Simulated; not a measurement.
# Neighbours in SrRh₂, shell by shell

SrRh₂ (space group Fd3̄m, No. 227), with a = 7.621 Å. The picture shows the structure after relaxing cell and atoms with PBEsol.

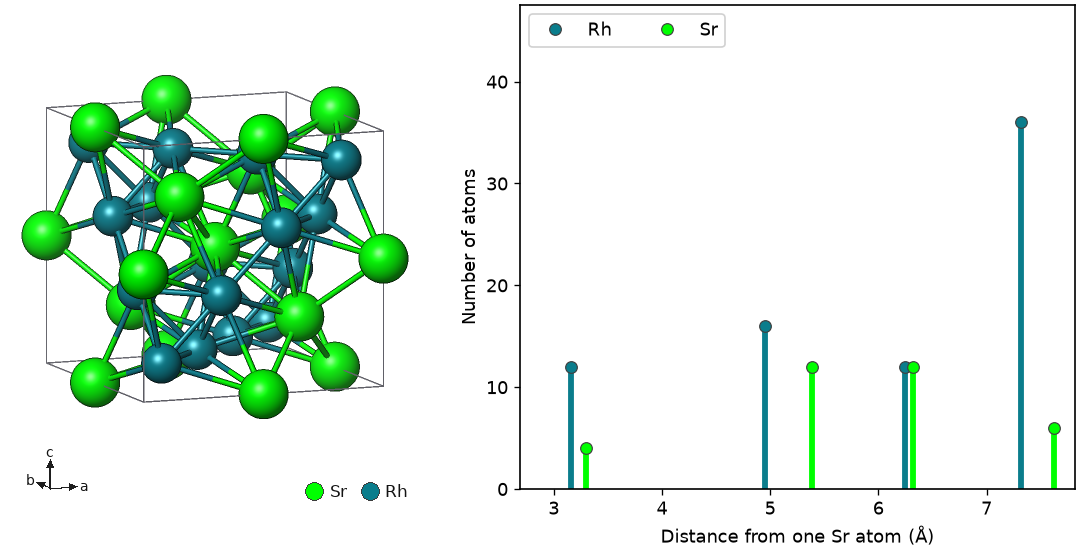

Counting outward from one Sr, the atoms come in shells: 12 Rh at 3.16 Å, 4 Sr at 3.30 Å, 16 Rh at 4.95 Å and 12 Sr at 5.39 Å. A pair distribution function has its peaks at these distances, each broadened by the atoms' motion. The nearest other Sr atoms lie 3.30 Å away, 1.04 times as far as the first shell.

| distance (Å) | element | atoms |
| --- | --- | --- |
| 3.159 | Rh | 12 |
| 3.300 | Sr | 4 |
| 4.950 | Rh | 16 |
| 5.389 | Sr | 12 |
| 6.246 | Rh | 12 |
| 6.319 | Sr | 12 |
| 7.317 | Rh | 36 |
| 7.621 | Sr | 6 |

The run (cell relaxation, PBEsol, SrRh2, 6 atoms, k-mesh 12×12×12, cutoff 420 eV) took 32 s on 4 threads of Arm Neoverse V1, shared host.
